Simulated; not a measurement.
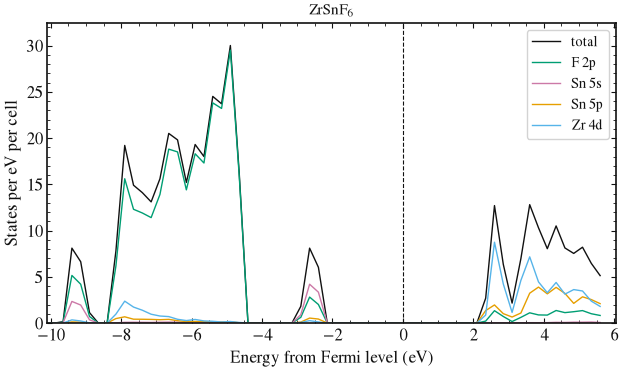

Describe the figure.

Density of states of ZrSnF₆, space group P2/c, 16 atoms in the cell. Computed with an electronic-structure code: DFT with r2SCAN, PAW plane waves, no spin polarisation, 5×5×4 k mesh, 500 eV cutoff. Energies are counted from the Fermi level. The partial curves are projected on Löwdin-orthogonalised atomic shells.

There is a gap; over the k points computed it is 4.49 eV. By projected weight, the top eV of the valence band is Sn 5s (55 %) and F 2p (35 %); the bottom eV of the conduction band is Zr 4d (65 %) and Sn 5p (20 %). The tallest peak in the window is at −4.9 eV; by projected weight it is F 2p almost alone.

Time and hardware: the run behind this (16 atoms in its input) needed 3 min (wall time) on one thread (processor not recorded). The program was a development build.
